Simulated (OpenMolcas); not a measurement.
Single-point calculation of CH3In (charge +1) (part 1 of 2)

- system: CH3In, charge +1, multiplicity 2
- method: B3LYP/def2-SVPD, UKS (OpenMolcas 26.06)

The geometry is that of the parent species in another charge or spin state. The geometry comes from this level: PBE0-D4/def2-TZVP.

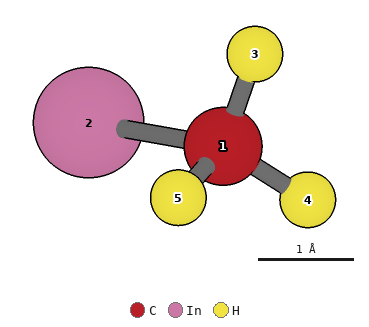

The structure (ball-and-stick view, seen at a tilt; atoms are numbered from 1 in the order of the input). Sticks mark near contacts.

**Input**
```
>>> EXPORT MOLCAS_PRINT=2

&GATEWAY
  BasLib
  $CurrDir
  Coord
  5
  angstrom
  C       -0.182770       0.073150      -0.070580
  In       1.772750      -0.709460       0.684610
  H       -0.972960      -0.040920       0.680150
  H       -0.502560      -0.460530      -0.972760
  H       -0.114460       1.137770      -0.321410
  Basis
  def2-SVPD
  Group
  NoSym

&SEWARD
  GridInput
  Grid=UltraFine
  End of Grid

&SCF
  UHF
  Charge
  1
  Spin
  2
  KSDFT
  B3LYP
  Thresholds
  1e-10 1e-07 1e-07 1e-05
  PrOrbitals
  1 1
```

Run on 1 thread of Arm Neoverse V1, 24 GiB of memory available, shared host.

Run as:
```bash
export MOLCAS_MEM=1860
pymolcas calc.inp > calc.log
```

**Output**
```
--- Start Module: gateway ---

                                              &GATEWAY

                       available to each process: 1.9 GB of memory, 1 thread

 Basis Set     1 Label: C.DEF2-SVPD
 Basis set is read from library:.
 basistype.tbl is not found

 Basis Set     2 Label: IN.DEF2-SVPD
 Basis set is read from library:.
 basistype.tbl is not found

 Basis Set     3 Label: H.DEF2-SVPD
 Basis set is read from library:.
 basistype.tbl is not found

++    Symmetry information:
      ---------------------

                    Character Table for C1

                             E
                    a        1  x, y, xy, Rz, z, xz, Ry, yz, Rx, I
--

++    Basis set information:
      ----------------------

      Basis set label: C.DEF2-SVPD.........

      Electronic valence basis set:
      ------------------
      Associated Effective Charge   6.000000 au
      Associated Actual Charge      6.000000 au
      Nuclear Model: Point charge

      Shell  nPrim  nBasis  Cartesian Spherical Contaminant
         s       8       4        X
         p       4       2        X
         d       2       2                 X

      Basis set label: IN.DEF2-SVPD....ECP.....

      Electronic valence basis set:
      ------------------
      Associated Effective Charge  21.000000 au
      Associated Actual Charge     49.000000 au
      Nuclear Model: Point charge

      Shell  nPrim  nBasis  Cartesian Spherical Contaminant
         s      11       5        X
         p       7       4        X
         d       7       3                 X

      Pseudo Potential specification:
      =======================================

      Number of Core Electrons:  28

      Potential  nTerms
           H       2
         s-H       4
         p-H       6
         d-H       6

      Effective Core Potential specification:
      =======================================

      Basis set label: H.DEF2-SVPD.........

      Electronic valence basis set:
      ------------------
      Associated Effective Charge   1.000000 au
      Associated Actual Charge      1.000000 au
      Nuclear Model: Point charge

      Shell  nPrim  nBasis  Cartesian Spherical Contaminant
         s       4       2        X
         p       2       2        X
--

++    Molecular structure info:
      -------------------------

                    ************************************************
                    **** Cartesian Coordinates / bohr, angstrom ****
                    ************************************************

     Center  Label                x              y              z                     x              y              z
        1      C1              -0.345385       0.138233      -0.133377             -0.182770       0.073150      -0.070580
        2      IN2              3.350012      -1.340685       1.293725              1.772750      -0.709460       0.684610
        3      H3              -1.838628      -0.077328       1.285297             -0.972960      -0.040920       0.680150
        4      H4              -0.949701      -0.870276      -1.838250             -0.502560      -0.460530      -0.972760
        5      H5              -0.216298       2.150074      -0.607377             -0.114460       1.137770      -0.321410

                    ***************************************
                    *    InterNuclear Distances / bohr    *
                    ***************************************

               1 C1            2 IN2           3 H3            4 H4            5 H5
    1 C1       0.000000
    2 IN2      4.228449        0.000000
    3 H3       2.070960        5.340237        0.000000
    4 H4       2.070961        5.340233        3.342978        0.000000
    5 H5       2.070952        5.340239        3.342976        3.342968        0.000000

                    *******************************************
                    *    InterNuclear Distances / angstrom    *
                    *******************************************

               1 C1            2 IN2           3 H3            4 H4            5 H5
    1 C1       0.000000
    2 IN2      2.237599        0.000000
    3 H3       1.095905        2.825932        0.000000
    4 H4       1.095905        2.825929        1.769028        0.000000
    5 H5       1.095900        2.825933        1.769027        1.769023        0.000000

                    **************************************
                    *    Valence Bond Angles / degree    *
                    **************************************
                          Atom centers                 Phi
                      3 H3       1 C1       4 H4       107.63
                      3 H3       1 C1       5 H5       107.63
                      4 H4       1 C1       5 H5       107.63
--

            Nuclear Potential Energy             51.18442598 au

--- Stop Module: gateway /rc=_RC_ALL_IS_WELL_ ---

--- Start Module: seward ---

                                              &SEWARD

                       available to each process: 1.9 GB of memory, 1 thread

               SEWARD will generate:
                  Multipole Moment integrals up to order  2
                  Kinetic Energy integrals
                  Nuclear Attraction integrals (point charge)
                  One-Electron Hamiltonian integrals modified with ECP contributions
                  Velocity integrals
                  Pseudo Potential integrals
                  Orbital angular momentum around (  2.9074  -1.1636   1.1228 )
                  Velocity quadrupole around (  2.9074  -1.1636   1.1228 )
                  Two-Electron Repulsion integrals

                   Integrals are discarded if absolute value <: 1.00E-14
                   Integral cutoff threshold is set to       <: 1.00E-16

            Nuclear Potential Energy             51.18442598 au

      Basis set specifications :
      Symmetry species         a
      Basis functions           76

--- Stop Module: seward /rc=_RC_ALL_IS_WELL_ ---
--- Module seward spent 1 second ---

--- Start Module: scf ---

                                                &SCF

                       available to each process: 1.9 GB of memory, 1 thread

++    Input section:
      --------------

      Header of the integral files:

      Cartesian coordinates in angstrom:
      -----------------------------------------------------
      No.  Label        X            Y            Z
      -----------------------------------------------------
       1   C1        -0.18277000   0.07315000  -0.07058000
       2   IN2        1.77275000  -0.70946000   0.68461000
       3   H3        -0.97296000  -0.04092000   0.68015000
       4   H4        -0.50256000  -0.46053000  -0.97276000
       5   H5        -0.11446000   1.13777000  -0.32141000
      -----------------------------------------------------
      Nuclear repulsion energy =   51.18442598
--

++    Orbital specifications:
      -----------------------

      Symmetry species               1
                                     a
      Frozen orbitals                0
      Start temperature = 0.500
      End temperature   = 0.010
      Temperature Factor= 0.460
      Deleted orbitals               0
      Total number of orbitals      76
      Number of basis functions     76
--

      Molecular charge                           1.000

      Numerical integration parameters
      --------------------------------
      Radial quadrature type:                         MHL
      Size of radial grid:                            99
      Lebedev angular grid:                           41
      Angular grid pruned with the crowding factor:  1.00E+10
                                 and fading factor:  1.00E+01
      Screening threshold for integral computation:   1.00E-11
      Radial quadrature accuracy:                     1.00E-25
      Maximum batch size:                             128
      AO values are stored on disk
      The same grid will be used for all iterations.

      DFT functional specifications
      -----------------------------
      Using Libxc version: 6.2.2
      Please cite the following reference:
      S. Lehtola, C. Steigemann, M. J.T. Oliveira, and M. A.L. Marques.,  SoftwareX 7, 1–5 (2018) doi:10.1016/j.softx.2017.11.002

      * B3LYP

++    Optimization specifications:
      ----------------------------

      SCF Algorithm: Conventional USCF
      D(i)-D(i-1) density differences are used
      Number of density matrices in core                 5
      Maximum number of NDDO SCF iterations            400
      Maximum number of HF SCF iterations              400
      Threshold for SCF energy change             1.00E-10
      Threshold for density matrix                1.00E-07
      Threshold for Fock matrix                   1.00E-07
      Threshold for linear dependence             1.00E-09
      Threshold at which DIIS is turned on        1.50E-01
      Maximum depth in the DIIS procedure                5
      Maximum depth in the BFGS Hessian update          30
      Threshold at which QNR/C2DIIS is turned on  7.50E-02
      Threshold for Norm(delta) (QNR/C2DIIS)      1.00E-05
      All orbitals punched on: UHFORB
--

      Input vectors read from INPORB
      Orbital file label: *Guess orbitals

++ Convergence information
                               UHF B3LYP      iterations: Energy and convergence statistics

Iter     Tot. B3LYP      One-elec.       Two-elec.     Energy      Max Dij or  Max Fij      DNorm      TNorm      AccCon     Time
         Energy          Energy          Energy        Change      Delta Norm                                                in Sec.
   1  -205.721151447  -449.608405195   192.702827771   0.00E+00    5.74E-01*   1.84E+01*    1.93E+01   1.14E+02   None         2.
   2  -222.384268171  -502.343279884   228.774585735  -1.67E+01*   2.99E-01*   1.02E+00*    4.27E+01   1.16E+02   EDIIS        2.
   3  -166.798592251  -398.835192663   180.852174434   5.56E+01*   2.81E-01*   4.09E-01*    3.64E+01   1.17E+02   EDIIS        2.
   4  -227.589460651  -504.549044815   225.775158186  -6.08E+01*   3.44E-01*   4.50E-01*    3.78E+01   1.22E+02   EDIIS        2.
   5  -228.421938112  -494.517070377   214.910706287  -8.32E-01*   1.89E-01*   1.25E-01*    1.07E+01   1.16E+02   EDIIS        2.
   6  -229.745607958  -502.028327367   221.098293432  -1.32E+00*   7.38E-01*   9.81E-02*    2.46E+00   1.19E+02   EDIIS        2.
   7  -229.687512083  -499.304920032   218.432981972   5.81E-02*   2.09E-01*   4.12E-02*    1.97E+00   1.18E+02   EDIIS        2.
   8  -229.797641019  -500.655444273   219.673377277  -1.10E-01*   1.39E-01*   2.76E-02*    6.25E-01   1.18E+02   EDIIS        2.
   9  -229.795740859  -501.246312276   220.266145440   1.90E-03*   2.38E-02*   1.15E-02*    3.73E-01   1.19E+02   EDIIS        2.

       Fermi aufbau procedure completed!
      nOcc(alpha)=   15
      nOcc(beta) =   14
```

Time and hardware: the OpenMolcas run behind this (5 atoms in its input) needed 36 s of wall time on one thread of Arm Neoverse V1. The machine was shared, so the time is rough.
